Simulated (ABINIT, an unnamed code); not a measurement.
**Converging GW for CaF2 (Fluorite) in ABINIT**

Wanted: a converged G0W0 gap of CaF2 (Fluorite), or an estimate of the limit.

Program: ABINIT 10.8.3. Level of theory: PBE and many-body steps on it, plane waves. Results are calculated unless marked as measured.

## (1) The starting structure

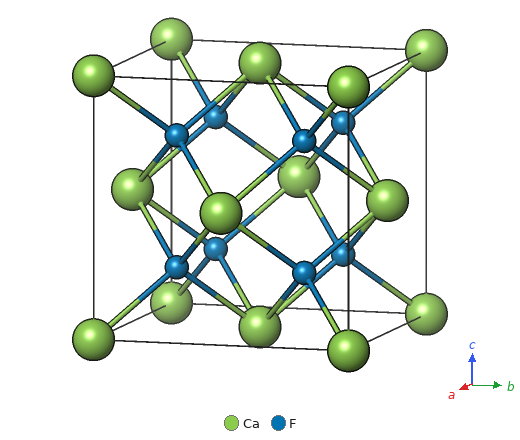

The cell as given, slightly off an axis (calcium green, fluorine blue). This picture shows the conventional cell, with its axes. Some periodic images of atoms are drawn too.

The cell and positions come from the Crystallography Open Database and are kept as given unless a step says otherwise.

## (2) Empty states on the mesh, 6×6×6 mesh, 385 bands

This step: ABINIT 10.8.3; DFT, PBE, plane waves, norm-conserving pseudopotentials.

The sums over transitions need many empty states on a uniform mesh; this step solves for them.

File run.abi:

```
acell 3*1.0 Angstrom
rprim 
  -0.000000000000 2.731000000000 2.731000000000
  2.731000000000 0.000000000000 2.731000000000
  2.731000000000 2.731000000000 -0.000000000000
ntypat 2
znucl 20 9
natom 3
typat 1 2 2
xred 
  0.000000000000 0.000000000000 0.000000000000
  0.250000000000 0.250000000000 0.250000000000
  0.750000000000 0.750000000000 0.750000000000
pp_dirpath "pseudos"
pseudos "Ca.upf, F.upf"
ecut 36
ngkpt 6 6 6
nshiftk 1
shiftk 0 0 0
kptopt 1
chksymbreak 0
irdden 1
istwfk *1
nband 385
prtvol 0
optdriver 6
gwr_task "HDIAGO"
paral_kgb 0
occopt 1
indata_prefix "in"
outdata_prefix "out"
tmpdata_prefix "tmp"
```

Command:

```sh
OMP_NUM_THREADS=1 mpirun -n 4 abinit run.abi > log
```

Output:

```text
.Version 10.8.3 of ABINIT. v10.8.2 released Aug 2026.

 Symmetries : space group Fm -3 m (#225); Bravais cF (face-center cubic)
[... echo of the input left out ...]
== DATASET  1 ==================================================================
-   mpi_nproc: 4, omp_nthreads: 1 (-1 if OMP is not activated)

--- !DatasetInfo
iteration_state: {dtset: 1, }
dimensions: {natom: 3, nkpt: 16, mband: 385, nsppol: 1, nspinor: 1, nspden: 1, mpw: 2874, }
cutoff_energies: {ecut:  36.0, pawecutdg:  -1.0, }
[...]
Indirect band gap semiconductor
 Fundamental gap:     7.332 (eV)
   VBM:     1.210 (eV) at k: [ 5.0000E-01,  5.0000E-01,  0.0000E+00]
   CBM:     8.542 (eV) at k: [ 0.0000E+00,  0.0000E+00,  0.0000E+00]
 Direct gap:         7.585 (eV) at k: [ 0.0000E+00,  0.0000E+00,  0.0000E+00]

== END DATASET(S) ==============================================================
================================================================================

 -outvars: echo values of variables after computation  --------
           etotal      0.0000000000E+00
            nband         385
             nkpt          16
          spgroup         225
 [... the other variables as echoed above ...]

 Calculation completed.
```

Wall time 66 s (4 MPI ranks of Intel Xeon 6975P-C (Granite Rapids), shared host); peak memory 2 GiB; 4.3 min of CPU time.

This step gave:

| Item | Value |
| --- | --- |
| gap | 7.332 eV |
| k of the valence top | 0.5, 0.5, 0 |
| k of the conduction bottom | 0, 0, 0 |
| least direct gap | 7.585 eV |
| k points computed | 16 |
| lowest point of the top converged band, above the valence top | 240.7299 eV |

On this mesh the gap is 7.332 eV.

The density comes from a self-consistent run that is not shown.

## (3) Screening, 6×6×6 mesh, 57 bands, screening to 114.3 eV

The RPA dielectric matrix is built and inverted for each q.

This step: RPA screening on PBE, plane waves, norm-conserving pseudopotentials.

Edit run.abi of step 2 so:

```diff
@@ -21,10 +21,11 @@
 chksymbreak 0
-irdden 1
 istwfk *1
-nband 385
-prtvol 0
-optdriver 6
-gwr_task "HDIAGO"
-paral_kgb 0
 occopt 1
+irdwfk 1
+optdriver 3
+nband 57
+ecuteps 4.2
+inclvkb 2
+awtr 1
+symchi 1
 indata_prefix "in"
```

Output:

```text
.Version 10.8.3 of ABINIT. v10.8.2 released Aug 2026.

 Symmetries : space group Fm -3 m (#225); Bravais cF (face-center cubic)
[... echo of the input left out ...]
== DATASET  1 ==================================================================
-   mpi_nproc: 4, omp_nthreads: 1 (-1 if OMP is not activated)

--- !DatasetInfo
iteration_state: {dtset: 1, }
dimensions: {natom: 3, nkpt: 16, mband: 57, nsppol: 1, nspinor: 1, nspden: 1, mpw: 2874, }
cutoff_energies: {ecut:  36.0, pawecutdg:  -1.0, }
electrons: {nelect:   2.40000000E+01, charge:   0.00000000E+00, occopt:   1.00000000E+00, tsmear:   1.00000000E-02, }

 SCREENING: Calculation of the susceptibility and dielectric matrices

 Based on a program developped by R.W. Godby, V. Olevano, G. Onida, and L. Reining.
 Incorporated in ABINIT by V. Olevano, G.-M. Rignanese, and M. Torrent.
.Using double precision arithmetic ; gwpc =  8

[... cell and pseudopotentials left out ...]
--------------------------------------------------------------------------------

 ==== K-mesh for the wavefunctions ====
 Number of points in the irreducible wedge :    16
[... list of points left out ...]
 Together with 48 symmetry operations and time-reversal symmetry
 yields   216 points in the full Brillouin Zone.

 ==== Q-mesh for the screening function ====
 Number of points in the irreducible wedge :    16
[... list of points left out ...]
 Together with 48 symmetry operations and time-reversal symmetry
 yields   216 points in the full Brillouin Zone.

 setmesh: FFT mesh size selected  =    25x   25x   25
          total number of points  =        15625

 vcoul_init : cutoff-mode = AUXILIARY_FUNCTION
 q-points for optical limit:   1
     1)      0.000010    0.000020    0.000030

- screening: taking advantage of time-reversal symmetry
- Maximum band index for partially occupied states nbvw = 12
- Remaining bands to be divided among processors   nbcw = 45
- Number of bands treated by each node ~11

 Number of electrons calculated from density =   24.0000; Expected =   24.0000
 average of density, n =  0.087301
 r_s =    1.3984
 omega_plasma =   28.5013 [eV]

 calculating chi0 at frequencies [eV] :
  1    0.000000E+00    0.000000E+00
  2    0.000000E+00    2.850135E+01

--------------------------------------------------------------------------------
  q-point number  1        q = ( 0.000000, 0.000000, 0.000000) [r.l.u.]
--------------------------------------------------------------------------------
[... chi0 elements left out ...]
 For q-point:  0.000010 0.000020 0.000030
  dielectric constant =   2.1759
  dielectric constant without local fields =   2.3440

  Average fulfillment of the sum rule on Im[epsilon] for q-point    1 :     44.40  [%]
[... wings left out ...]
  q-point number  2        q = ( 0.166667, 0.000000, 0.000000) [r.l.u.]
--------------------------------------------------------------------------------
[... chi0 elements left out ...]
  Average fulfillment of the sum rule on Im[epsilon] for q-point    2 :     62.35  [%]

 [... 14 further q-points ...]
```

Wall time 40 s (4 MPI ranks); peak memory 0.83 GiB; 2.7 min of CPU time.

Numbers from this step:

```
ε∞ with local fields, on this mesh, along the program's q direction : 2.176
the same without local fields                                       : 2.344
plasma frequency                                                    : 28.50 eV
plane waves in the screening matrix                                 : 113
```

Local fields lower ε∞ by 7 %.

## (4) 57 bands, 114.3 eV

The self-energy is evaluated for the states that the input lists, and the levels follow from it, in one-shot runs by the linearised quasiparticle equation.

This step: G0W0 on PBE, plane waves, norm-conserving pseudopotentials.

Edit run.abi of step 3 so:

```diff
@@ -24,8 +24,17 @@
 irdwfk 1
-optdriver 3
+optdriver 4
 nband 57
+gwcalctyp 0
+ecutsigx 36
+symsigma 1
+nkptgw 2
+kptgw 
+  0.5000000000 0.5000000000 0.0000000000
+  0.0000000000 0.0000000000 0.0000000000
+bdgw 
+  10 14
+  10 15
 ecuteps 4.2
-inclvkb 2
-awtr 1
-symchi 1
+irdscr 1
+ppmodel 1
 indata_prefix "in"
```

Output:

```text
.Version 10.8.3 of ABINIT. v10.8.2 released Aug 2026.

 Symmetries : space group Fm -3 m (#225); Bravais cF (face-center cubic)
[... echo of the input left out ...]
== DATASET  1 ==================================================================
-   mpi_nproc: 4, omp_nthreads: 1 (-1 if OMP is not activated)

--- !DatasetInfo
iteration_state: {dtset: 1, }
dimensions: {natom: 3, nkpt: 16, mband: 57, nsppol: 1, nspinor: 1, nspden: 1, mpw: 2874, }
cutoff_energies: {ecut:  36.0, pawecutdg:  -1.0, }
electrons: {nelect:   2.40000000E+01, charge:   0.00000000E+00, occopt:   1.00000000E+00, tsmear:   1.00000000E-02, }

 SIGMA: Calculation of the GW corrections

 Based on a program developped by R.W. Godby, V. Olevano, G. Onida, and L. Reining.
 Incorporated in ABINIT by V. Olevano, G.-M. Rignanese, and M. Torrent.
.Using double precision arithmetic ; gwpc =  8

[... cell and pseudopotentials left out ...]
--------------------------------------------------------------------------------

 ==== K-mesh for the wavefunctions ====
 Number of points in the irreducible wedge :    16
[... list of points left out ...]
 Together with 48 symmetry operations and time-reversal symmetry
 yields   216 points in the full Brillouin Zone.

 ==== Q-mesh for screening function ====
 Number of points in the irreducible wedge :    16
[... list of points left out ...]
 Together with 48 symmetry operations and time-reversal symmetry
 yields   216 points in the full Brillouin Zone.

 vcoul_init : cutoff-mode = AUXILIARY_FUNCTION
 q-points for optical limit:   1
     1)      0.000010    0.000020    0.000030
 setmesh: FFT mesh size selected  =    40x   40x   40
          total number of points  =        64000

 Number of electrons calculated from density =   24.0000; Expected =   24.0000
 average of density, n =  0.087301
 r_s =    1.3984
 omega_plasma =   28.5013 [eV]

 === KS Band Gaps ===
  >>>> For spin  1
   Minimum direct gap =   7.5850 [eV], located at k-point      :   0.0000  0.0000  0.0000
   Fundamental gap    =   7.3322 [eV], Top of valence bands at :   0.5000  0.5000  0.0000
                                       Bottom of conduction at :   0.0000  0.0000  0.0000
 SIGMA fundamental parameters:
 PLASMON POLE MODEL  1
 number of plane-waves for SigmaX                 2741
 number of plane-waves for SigmaC and W            113
 number of plane-waves for wavefunctions          2741
 number of bands                                    57
 number of independent spin polarizations            1
 number of spinorial components                      1
 number of k-points in IBZ                          16
 number of q-points in IBZ                          16
 number of symmetry operations                      48
 number of k-points in BZ                          216
 number of q-points in BZ                          216
 number of frequencies for dSigma/dE                 9
 frequency step for dSigma/dE [eV]                0.25
 number of omega for Sigma on real axis              0
 max omega for Sigma on real axis  [eV]           0.00
 zcut for avoiding poles [eV]                     0.10

 EPSILON^-1 parameters (SCR file):
 dimension of the eps^-1 matrix on file            113
 dimension of the eps^-1 matrix used               113
 number of plane-waves for wavefunctions          2741
 number of bands                                    57
 number of q-points in IBZ                          16
 number of frequencies                               2
 number of real frequencies                          1
 number of imag frequencies                          1

 matrix elements of self-energy operator (all in [eV])

 Perturbative Calculation

--- !SelfEnergy_ee
iteration_state: {dtset: 1, }
kpoint     : [   0.500,    0.500,    0.000, ]
spin       : 1
KS_gap     :    8.145
QP_gap     :   12.651
Delta_QP_KS:    4.506
data: !SigmaeeData |
     Band     E0 <VxcDFT>   SigX SigC(E0)      Z dSigC/dE  Sig(E)    E-E0       E
       10   0.851 -22.573 -30.137   5.158   0.819  -0.221 -24.544  -1.972  -1.120
       11   0.851 -22.573 -30.137   5.158   0.819  -0.221 -24.544  -1.972  -1.120
       12   1.210 -23.182 -30.767   5.243   0.819  -0.221 -25.100  -1.918  -0.708
       13   9.354 -13.312  -7.386  -2.980   0.879  -0.138 -10.723   2.589  11.943
       14  10.751 -15.901  -8.408  -3.416   0.876  -0.142 -12.331   3.571  14.321

--- !SelfEnergy_ee
iteration_state: {dtset: 1, }
kpoint     : [   0.000,    0.000,    0.000, ]
spin       : 1
KS_gap     :    7.585
QP_gap     :   10.605
Delta_QP_KS:    3.021
data: !SigmaeeData |
     Band     E0 <VxcDFT>   SigX SigC(E0)      Z dSigC/dE  Sig(E)    E-E0       E
       10   0.957 -22.744 -30.353   5.186   0.819  -0.221 -24.729  -1.985  -1.029
       11   0.957 -22.744 -30.353   5.186   0.819  -0.221 -24.729  -1.985  -1.029
       12   0.957 -22.744 -30.353   5.186   0.819  -0.221 -24.729  -1.985  -1.029
       13   8.542  -9.286  -5.120  -3.006   0.892  -0.121  -8.251   1.035   9.577
       14  10.399 -14.763  -7.265  -3.513   0.877  -0.140 -11.269   3.494  13.893
       15  10.399 -14.763  -7.265  -3.513   0.877  -0.140 -11.269   3.494  13.893

== END DATASET(S) ==============================================================
================================================================================

 -outvars: echo values of variables after computation  --------
           etotal      0.0000000000E+00
            nband          57
             nkpt          16
          spgroup         225
 [... the other variables as echoed above ...]

 Calculation completed.
```

Elapsed: 7.2 s, on 4 MPI ranks; peak memory 0.9 GiB.

This step gave:

```
G0W0 gap on the points computed              : 10.29 eV
starting gap on the mesh                     : 7.332 eV
k of the valence top                         : 0.5, 0.5, 0
k of the conduction bottom                   : 0, 0, 0
Z at the valence top                         : 0.819
Z at the conduction bottom                   : 0.892
least direct G0W0 gap on the computed points : 10.61 eV
```

The gap on the mesh goes from 7.33 eV to 10.29 eV, a correction of +2.95 eV.

## (5) Screening, 6×6×6 mesh, 161 bands, screening to 212.2 eV

This step: RPA screening on PBE, plane waves, norm-conserving pseudopotentials.

Edit run.abi of step 4 so:

```diff
@@ -24,17 +24,8 @@
 irdwfk 1
-optdriver 4
-nband 57
-gwcalctyp 0
-ecutsigx 36
-symsigma 1
-nkptgw 2
-kptgw 
-  0.5000000000 0.5000000000 0.0000000000
-  0.0000000000 0.0000000000 0.0000000000
-bdgw 
-  10 14
-  10 15
-ecuteps 4.2
-irdscr 1
-ppmodel 1
+optdriver 3
+nband 161
+ecuteps 7.8
+inclvkb 2
+awtr 1
+symchi 1
 indata_prefix "in"
```

Output:

```text
.Version 10.8.3 of ABINIT. v10.8.2 released Aug 2026.

 Symmetries : space group Fm -3 m (#225); Bravais cF (face-center cubic)
[... echo of the input left out ...]
== DATASET  1 ==================================================================
-   mpi_nproc: 4, omp_nthreads: 1 (-1 if OMP is not activated)

--- !DatasetInfo
iteration_state: {dtset: 1, }
dimensions: {natom: 3, nkpt: 16, mband: 161, nsppol: 1, nspinor: 1, nspden: 1, mpw: 2874, }
cutoff_energies: {ecut:  36.0, pawecutdg:  -1.0, }
electrons: {nelect:   2.40000000E+01, charge:   0.00000000E+00, occopt:   1.00000000E+00, tsmear:   1.00000000E-02, }

 SCREENING: Calculation of the susceptibility and dielectric matrices

 Based on a program developped by R.W. Godby, V. Olevano, G. Onida, and L. Reining.
 Incorporated in ABINIT by V. Olevano, G.-M. Rignanese, and M. Torrent.
.Using double precision arithmetic ; gwpc =  8

[... cell and pseudopotentials left out ...]
--------------------------------------------------------------------------------

 ==== K-mesh for the wavefunctions ====
 Number of points in the irreducible wedge :    16
[... list of points left out ...]
 Together with 48 symmetry operations and time-reversal symmetry
 yields   216 points in the full Brillouin Zone.

 ==== Q-mesh for the screening function ====
 Number of points in the irreducible wedge :    16
[... list of points left out ...]
 Together with 48 symmetry operations and time-reversal symmetry
 yields   216 points in the full Brillouin Zone.

 setmesh: FFT mesh size selected  =    30x   30x   30
          total number of points  =        27000

 vcoul_init : cutoff-mode = AUXILIARY_FUNCTION
 q-points for optical limit:   1
     1)      0.000010    0.000020    0.000030

- screening: taking advantage of time-reversal symmetry
- Maximum band index for partially occupied states nbvw = 12
- Remaining bands to be divided among processors   nbcw = 149
- Number of bands treated by each node ~37

 Number of electrons calculated from density =   24.0000; Expected =   24.0000
 average of density, n =  0.087301
 r_s =    1.3984
 omega_plasma =   28.5013 [eV]

 calculating chi0 at frequencies [eV] :
  1    0.000000E+00    0.000000E+00
  2    0.000000E+00    2.850135E+01

--------------------------------------------------------------------------------
  q-point number  1        q = ( 0.000000, 0.000000, 0.000000) [r.l.u.]
--------------------------------------------------------------------------------
[... chi0 elements left out ...]
 For q-point:  0.000010 0.000020 0.000030
  dielectric constant =   2.1787
  dielectric constant without local fields =   2.3653

  Average fulfillment of the sum rule on Im[epsilon] for q-point    1 :     73.10  [%]
[... wings left out ...]
  q-point number  2        q = ( 0.166667, 0.000000, 0.000000) [r.l.u.]
--------------------------------------------------------------------------------
[... chi0 elements left out ...]
  Average fulfillment of the sum rule on Im[epsilon] for q-point    2 :     82.83  [%]

 [... 14 further q-points ...]
```

Elapsed: 5.5 min, on 4 MPI ranks; peak memory 2 GiB.

Numbers from this step:

```yaml
eps_infinity_with_local_fields_on_this_mesh_along_the_program_s_q_direction: 2.179
the_same_without_local_fields: 2.365
plasma_frequency: 28.50 eV
plane_waves_in_the_screening_matrix: 283
```

(Continued in part 2 of 2.)

[Paths, hosts, dates, memory and timing lines, banners, echoed tables and standing remarks are left out of the program output.]

[Logs are printed without paths, hosts, clocks, repeated set-up lines and the standing remarks that a program may print on its own settings, such as how far it seeks lower states.]

[Runs of the session that timed out or met a known fault of the program may be left out.]

[Hosts, paths, dates, database ids (printed as entryN), source tags and the programs' standing remarks are cut or masked in the printed files.]

[G0W0 gaps are taken among the corrected bands and points alone; a level outside them can change the order at an edge.]

[Where the unnamed code stands beside ABINIT at settings called matched, ABINIT's density can come from a denser mesh and the files from another edition; pairs whose starting gaps differed by over 0.03 eV were left out, so agreement reads better than it is.]
